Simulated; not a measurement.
**Magnetic state of FeI2 from several starts**

Does FeI2 prefer parallel or opposed moments?

Method: PBE with U = 4.5 eV on Fe d; plane-wave spin-polarised DFT, collinear, default PAW files, self-consistent single point.

The database entry behind the starting cell has ideal inner coordinates that were not refined, so it need not match the best structure at ambient conditions.

**1. The starting structure**

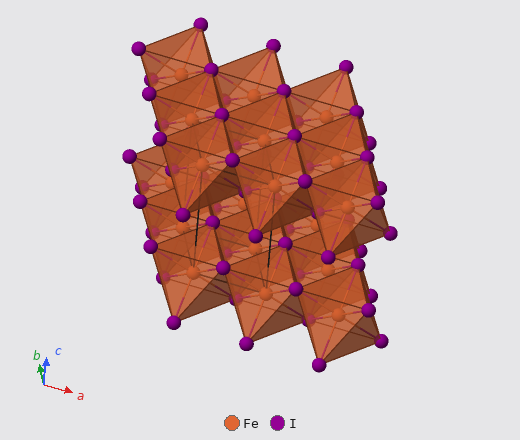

The starting structure, seen from a free direction (iron orange, iodine purple). 2×2×1 cells are drawn. Some periodic images of atoms are drawn too.

**2. Start 1: ferro +**

The first start has every moment pointing the same way.

File input.yaml:

```yaml
crystal:
  lattice:
    - [4.04, 0.0, 0.0]
    - [-2.02, 3.4987426313, 0.0]
    - [0.0, 0.0, 6.75]
  atoms:
    - { symbol: Fe, position: [0.0, 0.0, 0.0], spin: 4.0 }
    - { symbol: I, position: [0.3333333333, 0.6666666667, 0.25] }
    - { symbol: I, position: [0.6666666667, 0.3333333333, 0.75] }
magnetization:
  spin_polarized: true
kpoints:
  mp_grid: { grid: [6, 6, 4] }
hamiltonian:
  xc: pbe
  hubbard: { sites: [{ species: Fe, l: d, u_eff: 4.5 }] }
scf:
  occupations: { method: fermi_dirac, width: 0.1 }
checkpoint:
  write: ground.run
  compress: false
  write_wavefunctions: false
  write_every: 100000
```

Started as:

```sh
> dft run input.yaml --threads 2 --pin off --max-ram 5120MiB --backend cpu --events-out ev --progress --plain --runs-dir out
```

Numbers of over 12 decimals in the logs are rounded to 6 here.

Output:

```text
Fe: projections on atomic orbitals take those of the free atom [Ne] 3s2 3p6 3d6 4s2, of charge +0.00 (hamiltonian.pseudopotentials.projection_atoms); the dataset's partial waves leave at most 1.1e-6 of an orbital's norm unspanned inside its sphere
I: projections on atomic orbitals take those of the free atom [Kr] 4d10 5s2 5p5, of charge +0.00 (hamiltonian.pseudopotentials.projection_atoms); the dataset's partial waves leave at most 9.4e-6 of an orbital's norm unspanned inside its sphere
Engine: dft, x86_64-unknown-linux-gnu
Pseudopotentials: kind: paw
Pseudopotential: Fe, paw, valence charge 16, recommended cutoff 420 eV (normal), Fe.paw
Pseudopotential: I, paw, valence charge 17, recommended cutoff 420 eV (normal), I.paw
Functional definition: PBE
  parameter kappa = 0.804
  parameter beta = 0.066725
  exchange = pbe_x(kappa = kappa, mu = beta*pi^2/3)
  correlation = pbe_c(beta = beta)
Crystal: 3 atoms, lattice volume = 95.411 Å³
Basis set: ecut = 420 eV, 1883 PW (Γ)
Bands: 33, of which v1, the nominal top of the filled ones, is band 25 counted from 1 (24 counted from 0)
Symmetry: 12 space group operations
Space group: P-3m1 (ITA 164), of the structure as read, at distance tolerance 4.6e-5 Å
Magnetic group: BNS 164.85 (UNI 1315), of the structure as read, at distance tolerance 4.6e-5 Å
k-points: 24 of 144
Non-local potential: Fe, projectors of the file, l = 0: 3, l = 1: 2, l = 2: 3, l = 3: 1
Non-local potential: I, projectors of the file, l = 0: 2, l = 1: 2, l = 2: 2, l = 3: 2
PAW form: soft (Blöchl's): semilocal exchange-correlation on the pseudo side does not see the compensation charge
PAW one-centre angular grid: Fe, 590 points (default); XC on 64 Gauss nodes
PAW one-centre angular grid: I, 590 points (default); XC on 64 Gauss nodes
Initial density: superposition of atomic densities (chi_scale 0.1, normalization cell, long waves kept (reshape's long-wave potential 0.11 eV rms))
Starting moments: Σ|m| = 4 μB on 1 of 3 sites
Initial wavefunctions: pseudopotential atomic-orbital guess
Functional: x = pbe(κ = 0.804, μ = 0.219515), c = pbe(β = 0.066725)
SCF iter   1: F=—  HF=-19507.481534 eV  |F-HF|=—  |Δ(HF+E_count)|=         —  Δρ=2.25e-1 (↑3.14e-2 ↓2.25e-1)  dr2=8.48e1  dr2_m=9.49e0  M=1.182 μB ∫|m|=1.284 μB  β_m=0.30  ethr=3.10e-3  ⟨swp⟩=7.4  Hψ=7160  notcnv=0
preconditioner: auto → Kerker (q_TF=auto, 2.450 Å⁻¹)  [metal: Δε(μ)=0.012 eV  Ē_g=10.128 eV  σ=0.100 eV  W_gap=0.03  n_scr=22 (ndim 8)  ℏωp=17.8 eV  f_vac=0.065  D(μ)=3.73/eV (n_scr^D=34)]
spin=Collinear: Kerker preconditioning applied to the charge; magnetization (m = ρ↑ − ρ↓) channel mixes plain (no charge-response kernel on spin).
SCF iter   2: F=—  HF=-19505.832928 eV  |F-HF|=—  |Δ(HF+E_count)|=    1.65e0  Δρ=7.87e-2 (↑4.29e-2 ↓7.87e-2)  dr2=7.93e0  dr2_m=5.59e-1  M=4.000 μB ∫|m|=4.025 μB  β_m=1.00  ethr=3.10e-3  ⟨swp⟩=3.9  Hψ=4202  notcnv=0  defer=67
SCF iter   3: F=—  HF=-19504.308397 eV  |F-HF|=—  |Δ(HF+E_count)|=    1.52e0  Δρ=2.96e-2 (↑2.41e-2 ↓2.96e-2)  dr2=1.82e0  dr2_m=8.28e-3  M=4.000 μB ∫|m|=4.040 μB  β_m=1.00  ethr=3.10e-3  ⟨swp⟩=3.4  Hψ=3765  notcnv=0  defer=32
SCF iter   4: F=—  HF=-19504.231066 eV  |F-HF|=—  |Δ(HF+E_count)|=   7.73e-2  Δρ=1.43e-2 (↑8.48e-3 ↓1.43e-2)  dr2=6.38e-1  dr2_m=2.52e-2  M=3.985 μB ∫|m|=3.999 μB  β_m=0.30  ethr=3.10e-3  ⟨swp⟩=3.1  Hψ=3620  notcnv=0  defer=55
Mixer restart at iter 4: flushing history
spin-set hold released at iteration 4 (site moments contracting): the magnetisation degrees of freedom join the quasi-Newton model from the next iteration; the mixer history was flushed
SCF iter   5: F=—  HF=-19504.305806 eV  |F-HF|=—  |Δ(HF+E_count)|=   7.47e-2  Δρ=1.16e-2 (↑3.48e-3 ↓1.16e-2)  dr2=1.92e-1  dr2_m=2.68e-2  M=3.999 μB ∫|m|=4.019 μB  β_m=0.49  ethr=1.28e-3  ⟨swp⟩=2.2  Hψ=2556  notcnv=0  defer=62
SCF iter   6: F=—  HF=-19504.537139 eV  |F-HF|=—  |Δ(HF+E_count)|=   2.31e-1  Δρ=8.45e-3 (↑2.42e-3 ↓8.45e-3)  dr2=1.11e-1  dr2_m=1.36e-2  M=3.998 μB ∫|m|=4.017 μB  β_m=0.49  ethr=3.84e-4  ⟨swp⟩=2.0  Hψ=1618  notcnv=0  defer=62
SCF iter   7: F=—  HF=-19504.719301 eV  |F-HF|=—  |Δ(HF+E_count)|=   1.82e-1  Δρ=6.97e-3 (↑1.23e-3 ↓6.97e-3)  dr2=8.92e-2  dr2_m=9.42e-3  M=3.943 μB ∫|m|=3.962 μB  β_m=0.87  ethr=2.23e-4  ⟨swp⟩=2.1  Hψ=2263  notcnv=0  defer=61
SCF iter   8: F=—  HF=-19504.789992 eV  |F-HF|=—  |Δ(HF+E_count)|=   7.07e-2  Δρ=1.61e-2 (↑2.22e-3 ↓1.61e-2)  dr2=3.89e-1  dr2_m=5.16e-2  M=3.641 μB ∫|m|=3.668 μB  β_m=0.38  ethr=1.78e-4  ⟨swp⟩=2.3  Hψ=2789  notcnv=0  defer=61  recentre
SCF iter   9: F=—  HF=-19504.751664 eV  |F-HF|=—  |Δ(HF+E_count)|=   3.83e-2  Δρ=4.63e-3 (↑1.11e-3 ↓4.63e-3)  dr2=2.02e-2  dr2_m=4.91e-3  M=3.881 μB ∫|m|=3.900 μB  β_m=0.67  ethr=1.78e-4  ⟨swp⟩=2.0  Hψ=2175  notcnv=0  defer=80
[...]
SCF 1 converged in 19 iterations: F = -19504.787390 eV  dr2 = 3.17e-8
  greatest PAW one-centre occupation: 1.005 electrons in one spin orbital (limit 2), on the Fe atom at site 0 (counted from 0), in its partial waves of l = 1
Symmetry: 4 space group operations
k-points: 47 of 144
Initial density: read from a saved state, or passed on in memory by an earlier SCF of this step, an earlier step, the calling program or the single point that the run made first
Starting moments: Σ|m| = 4 μB on 1 of 3 sites; this step starts from the density that it was given
[...]
preconditioner: auto → Resta (q_TF=auto, 2.450 Å⁻¹)  ε∞=4.1  [insulator: Δε(μ)=2.207 eV  Ē_g=10.170 eV  σ=0.100 eV  W_gap=1.00  n_scr=22 (ndim 8)  ℏωp=17.8 eV  f_vac=0.080  D(μ)=0.00/eV (n_scr^D=0)  ε∞_Penn≈4.1]
spin=Collinear: Resta preconditioning applied to the charge; magnetization (m = ρ↑ − ρ↓) channel mixes plain (no charge-response kernel on spin).
[...]
SCF 2 converged in 10 iterations: F = -19505.547050 eV  dr2 = 2.71e-8
  greatest PAW one-centre occupation: 1.004 electrons in one spin orbital (limit 2), on the Fe atom at site 0 (counted from 0), in its partial waves of l = 1
[...]
preconditioner: auto → Resta (q_TF=auto, 2.450 Å⁻¹)  ε∞=4.1  [insulator: Δε(μ)=2.139 eV  Ē_g=10.178 eV  σ=0.100 eV  W_gap=1.00  n_scr=22 (ndim 8)  ℏωp=17.8 eV  f_vac=0.080  D(μ)=0.00/eV (n_scr^D=0)  ε∞_Penn≈4.1]
spin=Collinear: Resta preconditioning applied to the charge; magnetization (m = ρ↑ − ρ↓) channel mixes plain (no charge-response kernel on spin).
[...]
SCF iter   6: F=-19505.548747 eV  HF=-19505.548747 eV  |F-HF|=1.03e-8  |Δ(HF+E_count)|=  2.18e-11  Δρ=5.70e-6 (↑5.70e-6 ↓2.28e-6)  dr2=2.24e-8  dr2_m=6.23e-9  M=4.000 μB ∫|m|=4.009 μB  ethr=4.49e-11  ⟨swp⟩=1.3  Hψ=11338  notcnv=0
SCF 3 converged in 6 iterations: F = -19505.548747 eV  dr2 = 2.24e-8
iter 1 solved again at ethr=6.00e-7 eV; its pass at ethr=3.10e-3 eV (dr2=3.00e-4 eV) is discarded
SCF iter   1: F=—  HF=-19505.548746 eV  |F-HF|=—  |Δ(HF+E_count)|=         —  Δρ=5.81e-6 (↑5.81e-6 ↓2.27e-6)  dr2=2.21e-8  dr2_m=6.45e-9  M=4.000 μB ∫|m|=4.009 μB  β_m=0.30  ethr=6.00e-7  ⟨swp⟩=3.3  Hψ=21764  notcnv=0
eigensolver tolerance schedule: the retry pair's looser diagonalisation over-reported the residual by 13571.36 of it (diagonalisation noise at an unbounded share of the residual, at the tolerance the schedule requests for it); recorded, not acted on — ethr = c·dr2/N_el stays at c = 1.0e-1
preconditioner: auto → Resta (q_TF=auto, 2.450 Å⁻¹)  ε∞=4.0  [insulator: Δε(μ)=1.732 eV  Ē_g=10.220 eV  σ=0.100 eV  W_gap=1.00  n_scr=22 (ndim 8)  ℏωp=17.8 eV  f_vac=0.081  D(μ)=0.00/eV (n_scr^D=0)  ε∞_Penn≈4.0]
spin=Collinear: Resta preconditioning applied to the charge; magnetization (m = ρ↑ − ρ↓) channel mixes plain (no charge-response kernel on spin).
SCF iter   2: F=—  HF=-19505.548747 eV  |F-HF|=—  |Δ(HF+E_count)|=   6.68e-7  Δρ=3.87e-6 (↑3.87e-6 ↓1.76e-6)  dr2=7.65e-9  dr2_m=4.12e-9  M=4.000 μB ∫|m|=4.009 μB  β_m=0.57  ethr=4.42e-11  ⟨swp⟩=7.8  Hψ=12531  notcnv=0
SCF iter   3: F=-19505.548747 eV  HF=-19505.548747 eV  |F-HF|=3.14e-9  |Δ(HF+E_count)|=   7.24e-9  Δρ=1.89e-6 (↑1.09e-6 ↓1.89e-6)  dr2=1.27e-9  dr2_m=1.33e-9  M=4.000 μB ∫|m|=4.009 μB  ethr=1.53e-11  ⟨swp⟩=1.0  Hψ=8980  notcnv=0
SCF 4 converged in 3 iterations: F = -19505.548747 eV  dr2 = 1.27e-9
Symmetry: 2 space group operations
k-points: 76 of 144
Initial wavefunctions: those read from a saved state, or passed on in memory by an earlier step or the calling program
iter 1 solved again at ethr=2.53e-12 eV; its pass at ethr=2.00e-6 eV (dr2=1.27e-9 eV) is discarded
SCF iter   1: F=—  HF=-19505.548747 eV  |F-HF|=—  |Δ(HF+E_count)|=         —  Δρ=1.89e-6 (↑1.09e-6 ↓1.89e-6)  dr2=1.27e-9  dr2_m=1.33e-9  M=4.000 μB ∫|m|=4.009 μB  ethr=2.53e-12  ⟨swp⟩=1.0  Hψ=25452  notcnv=0
spin=Collinear: Resta preconditioning applied to the charge; magnetization (m = ρ↑ − ρ↓) channel mixes plain (no charge-response kernel on spin).
SCF iter   2: F=—  HF=-19505.548746 eV  |F-HF|=—  |Δ(HF+E_count)|=   5.13e-7  Δρ=2.49e-5 (↑1.95e-5 ↓2.49e-5)  dr2=1.24e-6  dr2_m=2.87e-8  M=4.000 μB ∫|m|=4.009 μB  ethr=2.00e-6  ⟨swp⟩=1.0  Hψ=18217  notcnv=0
SCF iter   3: F=—  HF=-19505.548747 eV  |F-HF|=—  |Δ(HF+E_count)|=   5.25e-7  Δρ=5.19e-6 (↑5.19e-6 ↓3.51e-6)  dr2=5.85e-8  dr2_m=4.28e-9  M=4.000 μB ∫|m|=4.009 μB  ethr=2.00e-10  ⟨swp⟩=2.4  Hψ=17174  notcnv=0
SCF iter   4: F=-19505.548747 eV  HF=-19505.548747 eV  |F-HF|=1.49e-9  |Δ(HF+E_count)|=  9.24e-10  Δρ=9.00e-7 (↑9.00e-7 ↓7.15e-7)  dr2=1.23e-9  dr2_m=4.29e-11  M=4.000 μB ∫|m|=4.009 μB  ethr=1.67e-10  ⟨swp⟩=1.0  Hψ=13555  notcnv=0
an SCF along what the orbitals of the run's state read of its open shells (or to have them read: on a GPU, or by another smearing), with 10 of the crystal's symmetry operations given up (76 k-points in place of 24), reached no lower state that the run goes on to. This is no proof of a minimum
SCF converged after 3 iterations
Stability not told: the lowest value that the SCF's own minimisation read on its close, 1.3e-1 (residual 7.3e-4), is positive but too near zero to vouch for directions that it does not look along: no lower mode is shown, and none is ruled out
Magnetization: 4.0000 μB (27.0000 up, 23.0000 down)
Absolute magnetization: 4.0091 μB (∫|ρ↑−ρ↓|, with the PAW one-centre terms)
Spin contamination: 0.0095 ħ² per cell (⟨S²⟩ above its minimum at these occupations)
Per-site moments (μB) at R_I (Å): [(3.660965, 1.187555), (0.077699, 1.187555), (0.077699, 1.187555)]
Free energy (F): -19505.548747 eV
Harris-Foulkes:  -19505.548747 eV  (|F-HF|=3.14e-9)
Internal energy: -19505.548714 eV  (E = F + TS)
E sigma→0 (E₀):  -19505.548730 eV
Entropy (-TS):   -0.000033 eV (-0.011 meV/atom)
Fermi energy:    7.886355 eV
--- Per-component energies (eV) ---
  E_band       = -1134.733188
  E_kinetic    = 715.515610
  E_local      = -7335.387368  (includes V_loc(G=0)·N_el)
  E_nonlocal   = 50.129342
  E_hartree    = 3495.448983
  E_xc         = -369.143531
  E_vxc        = -402.400165  (∫ρ·V_xc dr)
  E_hubbard    = 0.684378  (on-site DFT+U / exact-exchange correction)
  E_vhub       = -12.825464  (the Hubbard potential's part of the band-sum identity)
  E_paw        = -11004.795042  (= ΣΔE_a)
  E_vpaw       = -1140.662248  (= ΣTr[D̂ρ^β])
  E_aug_tail   = 0.000850  (compensation charges beyond the density's cutoff)
  E_ewald      = -5058.001936
  E_smearing   = -0.000033  (= −TS)
  E_closure    = -0.000000  (closes the sum)
  Σ components = -19505.548747   (vs F -19505.548747, Δ=0.00e0)
--- Band table (eV; the first three rows and the last of 94) ---
  k-point 0 ↑: bands = [... 21 lower, 2.8330, 6.5266, 6.5804, 6.6220, 6.8138, 6.8614, 10.1815, 11.4608, ... 4 higher]
  k-point 1 ↑: bands = [... 21 lower, 3.1747, 5.7448, 6.4947, 6.5312, 6.9114, 6.9600, 10.8426, 11.5304, ... 4 higher]
  k-point 2 ↑: bands = [... 21 lower, 3.8209, 4.7671, 6.4378, 6.4736, 6.9804, 7.0304, 11.4637, 11.5600, ... 4 higher]
  k-point 46 ↓: bands = [... 21 lower, 5.5129, 5.6596, 8.7961, 9.3421, 9.6027, 10.5508, 10.6153, 11.8323, ... 4 higher]
Occupation matrices written to <dir>
```

The job ended after 87 s (2 threads of Intel Xeon 6975P-C (Granite Rapids), shared host; peak memory 1.3 GiB; 2.8 min of CPU time).

In the SCF lines HF is the Harris–Foulkes energy and dr2 the Hartree energy of the density residual, in eV; the loop may stop once dr2 is under the threshold and the program's other checks hold. Hψ counts applications of the Hamiltonian.

Site moment by atom:

| atom | site moment (μB) |
| --- | --- |
| Fe1 | 3.66 |
| I2 | 0.08 |
| I3 | 0.08 |

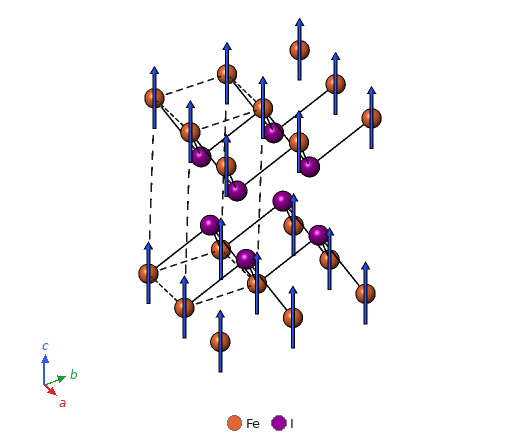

Site moment as arrows, the longest 3.66 μB. Up and down stand for the sign. Arrows give size and sign along the axis of quantisation, drawn up and down the page. Bonds to atoms that aren't drawn are left out. 2×2×1 cells are drawn. Some periodic images of atoms are drawn too.

The run ends ferromagnetic, with moments up to 3.66 μB.

[end of part 1 of 2]

[Logs and program files are shortened in this print: banners, set-up blocks, solver, clock and traceback lines can be left out without a mark of their own.]

[Logs are printed without paths, hosts, clocks, repeated set-up lines and the standing remarks that a program may print on its own settings, such as how far it seeks lower states.]

[Hosts, paths, dates, database ids (printed as entryN), source tags and the programs' standing remarks are cut or masked in the printed files.]

[Where a cell is said to come from a database of computed structures, the database is the Materials Project.]
